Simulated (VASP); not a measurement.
# The band structure of Ta

Ta (space group Im3̄m, No. 229), a = 3.303 Å. The plot shows bands calculated in VASP with the PBEsol functional and spin–orbit coupling (14 × 14 × 14 k-points). Zero is the Fermi level.

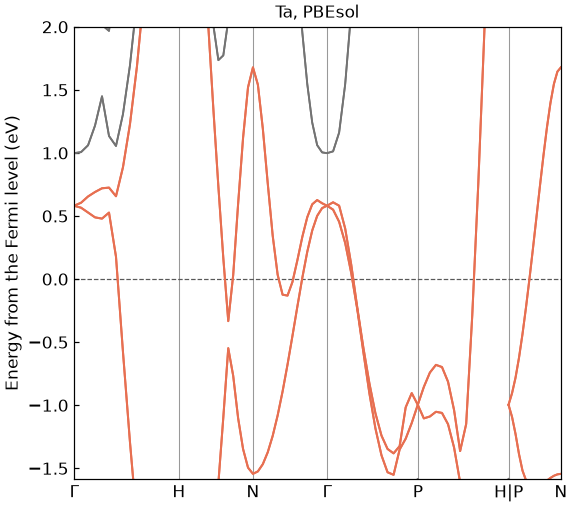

Two bands cross the Fermi level on these lines, each for both spins, so there is no gap. The lowest of them runs from −3.79 eV at H to 0.58 eV at Γ. Another, higher up, runs from −1.38 eV between P and Γ (about 27 % of the way from P) to 6.65 eV at H.

Run time: 36 s on 2 MPI ranks of AMD EPYC 7R43 (Zen 3), shared host (VASP, SCF and bands, PBEsol, spin-orbit, Ta, 1 atom, k-mesh 14×14×14, cutoff 400 eV).
